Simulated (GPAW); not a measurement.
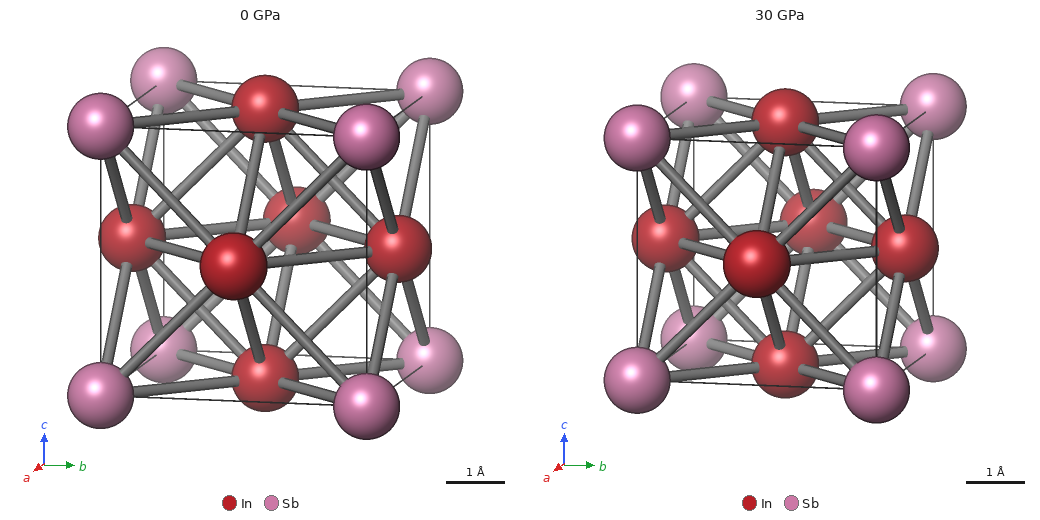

In3Sb, Cu₃Au (L1₂) type, space group Pm-3m (No. 221), relaxed (cell and atoms) under a series of hydrostatic pressures; the conventional cell is drawn at the lowest and the highest, to one scale (sticks follow a distance rule). The start was a structure listed in the Materials Project. It needn't be the stable form of this composition.

Alike in all runs: GPAW 26.7.0; functional PBEsol; potentials PAW data sets generated in the run's folder for this functional; cutoff 600 eV; k mesh 5 × 5 × 5 on the run's cell of 4 atoms; occupations fermi-dirac, width 0.05 eV; no spin polarisation; no spin-orbit coupling.

| pressure (GPa) | volume (Å³/atom) | a (Å) |
| --- | --- | --- |
| 0.1 | 26.471 | 4.731 |
| 1.9 | 25.417 | 4.667 |
| 4.9 | 24.157 | 4.589 |
| 9.9 | ? | ? |
| 20.0 | 20.605 | 4.352 |
| 30.0 | 19.273 | 4.256 |

### What equation of state do the given rows imply, and what volume does it predict for the missing row?

The fit gives V0 = 26.53 Å³/atom, B0 = 41 GPa and B0′ = 5.1, which puts the volume at 9.9 GPa at 22.61 Å³/atom. The run gave volume 22.645 Å³/atom; a 4.491 Å.

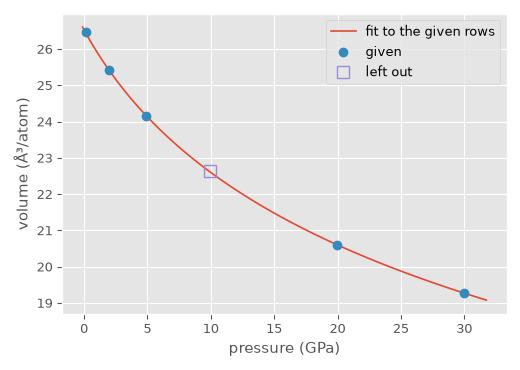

Volume against pressure, with the fit. The structure was kept in its own symmetry, so a change to another phase within this range wouldn't be seen.

Caveat: the real-space grid changes only in steps as the cell moves.

Cost: 6 timed runs behind this (PBEsol cell relaxation; inputs of 4 atoms) took 72 s to 2.1 min of wall time each (median 1.8 min), on one thread of Arm Neoverse V2. The hosts were shared with other jobs, which can slow a run.
